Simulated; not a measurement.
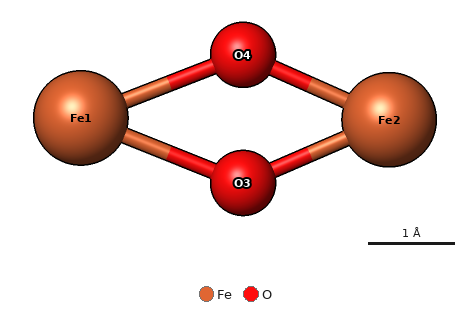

The input geometry (ball-and-stick view, seen on its broad side; atoms are numbered from 1 in the order of the input). Sticks mark near contacts.

# Single-point calculation of Fe$_{2}$O$_{2}$ (charge +1)

- system: Fe$_{2}$O$_{2}$, charge +1, multiplicity 2
- method: UKS r2SCAN-D4/def2-TZVP

The geometry comes from this level: PBE0-D4/def2-SVP.

Input file:
```yaml
crystal:
  periodic: [false, false, false]
  atoms:
    - {symbol: Fe, position_ang: [1.789418, 0.205813, -0.465274]}
    - {symbol: Fe, position_ang: [-1.698227, -0.194791, 0.440436]}
    - {symbol: O, position_ang: [-0.051495, -0.690900, -0.313447]}
    - {symbol: O, position_ang: [-0.039695, 0.679869, 0.338285]}
basis:
  gaussian: {orbitals: def2-TZVP, initial_orbitals: start.molden}
total_charge: 1
magnetization: {spin_polarized: true, initial_magnetization: 1}
hamiltonian: {xc: r2scan, dispersion: d4}
scf: {omitted_lower_state_checks: [starts]}
output: {orbitals: {seedname: orbitals}}
```

Hardware: 4 threads of AMD EPYC, 15 GiB of memory available, shared host.

Launch command:
```bash
dft run in.yaml --threads 4 --pin off --events-out ev --progress --plain --max-ram 3916MiB
```

Output:
```
Functional definition: r2SCAN
  name "r2SCAN"
  cite "Furness, Kaplan, Ning, Perdew & Sun, J. Phys. Chem. Lett. 11, 8208 (2020) doi:10.1021/acs.jpclett.0c02405"
  cite "Furness, Kaplan, Ning, Perdew & Sun, J. Phys. Chem. Lett. 11, 9248 (2020) doi:10.1021/acs.jpclett.0c03077"
  parent r2scan
  parameter k0 = 0.174
  parameter k1 = 0.065
  parameter a1 = 4.9479
  exchange = r2scan_x(k0 = k0, k1 = k1, a1 = a1)
  correlation = r2scan_c
these checks for a lower state are left out or cut short: starts
1174 factors; their error is unknown
mean field evaluation 1: about -72857.8452 eV, gradient 5.1e0 eV
mean field evaluation 2: about -72857.9184 eV, gradient 8.0e0 eV
mean field evaluation 4: about -72858.1794 eV, gradient 1.3e-1 eV
mean field evaluation 8: about -72858.1538 eV, gradient 1.8e-4 eV
mean field evaluation 16: about -72858.1538 eV, gradient 9.5e-6 eV
mean field -72858.15378021 eV, -2677.4877663923 hartree, gradient 9.5e-6 eV, S^2 4.217049; 0 other end points of the search recorded, 0 dependent functions left out
reference -72858.15380264 eV, -2677.4877672167 hartree; 34, 33 occupied and 118, 119 virtual orbitals, 1174 factors
Total energy: -72858.17230020 eV, -2677.4884469894 hartree
Checks for a lower state left out: starts
```

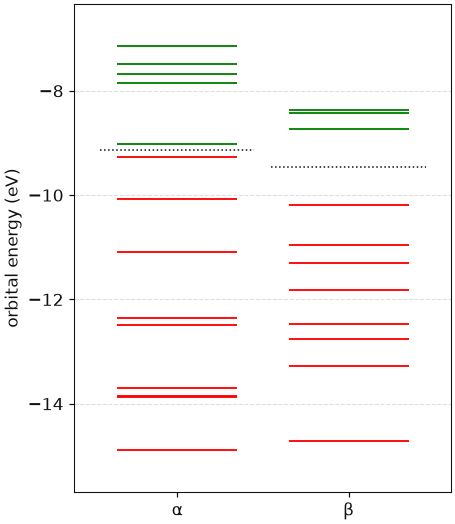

Orbital energies near the frontier for α and β spins; the dotted line parts filled from empty levels, and levels within 0.02 eV of each other stand side by side. α: highest filled −9.26 eV, lowest empty −9.02 eV, 0.24 eV apart; β: highest filled −10.20 eV, lowest empty −8.73 eV, 1.47 eV apart.

Results in brief:

- outcome: converged
- total energy: −72858.1723 eV
- mean-field energy: −72858.1538 eV
- dispersion energy: −0.0185 eV
- ⟨S²⟩: 4.217
- SCF solution under orbital rotations: stable
- HOMO (either spin): −9.26 eV
- LUMO (either spin): −9.02 eV
- wall time: 6 s (CPU time 22 s)
- peak memory: 0.46 GiB

Notes:

⟨S²⟩ is 4.22 against 0.75 for a pure state: the solution is spin-contaminated.
